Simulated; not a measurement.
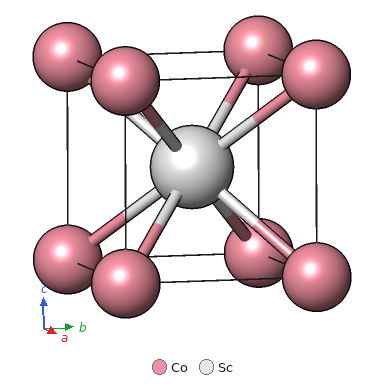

System: ScCo, space group P-1 (No. 2). The picture shows the conventional cell.

The given structure:
```
CELL_PARAMETERS angstrom
3.09315 0.01258 0.03268
0.01258 3.19535 -0.01144
0.03268 -0.01144 3.14777
ATOMIC_POSITIONS crystal
Co 0.00000 0.00000 0.00000
Sc 0.50000 0.50000 0.50000
```

Calculation: all-electron LAPW DFT, collinear spins; energies at scaled volumes of the given cell, shape and fractions fixed, counted from the fit's minimum, third-order Birch-Murnaghan fit. Level: PBEsol with D3(BJ), collinear spin. Hubbard U: Co d 3 eV, Sc d 1.5 eV.

```json
{"setting": "k mesh", "value": "8×8×8"}
{"setting": "occupations", "value": "Fermi–Dirac"}
{"setting": "smearing width", "value": "0.05 eV"}
{"setting": "potentials", "value": "all electron LAPW, scalar relativistic"}
{"setting": "program settings", "value": "basis error eV/atom 0.001"}
```

Predict the energy against volume. The volume takes the values 14.62, 14.93, 15.24, 15.55, 15.86, 16.18, 16.49 Å³/atom.

A third-order Birch–Murnaghan fit gives V0 = 14.95 Å³/atom, B0 = 103 GPa. The energy is 2.54 meV/atom at volume 14.62 Å³/atom and 39.50 meV/atom at 16.49 Å³/atom; the lowest computed point is at volume 14.93 Å³/atom (0.01 meV/atom), in a single well.

| volume (Å³/atom) | energy (meV/atom) |
| --- | --- |
| 14.62 | 2.54 |
| 14.93 | 0.01 |
| 15.24 | 1.70 |
| 15.55 | 7.02 |
| 15.86 | 15.39 |
| 16.18 | 26.31 |
| 16.49 | 39.50 |

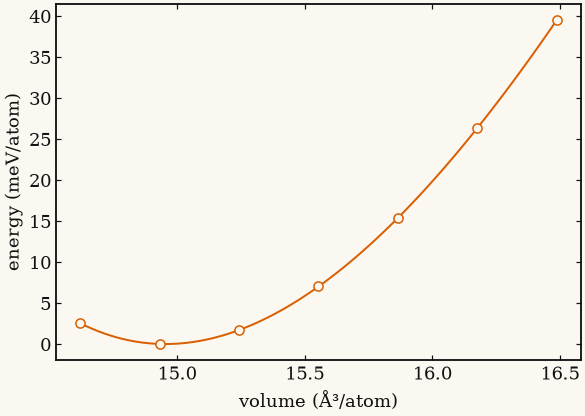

Caveats: the program warns: filled band counts differ across k points; shape and atomic fractions are frozen while scaling, which makes layered, chain and framework solids too stiff.

Timing: the PBEsol+D3(BJ)+U equation of state behind this (2 atoms in its input) took 27 min (wall time) on 2 threads of Arm Neoverse V1. The host was shared, and the program was a development build.
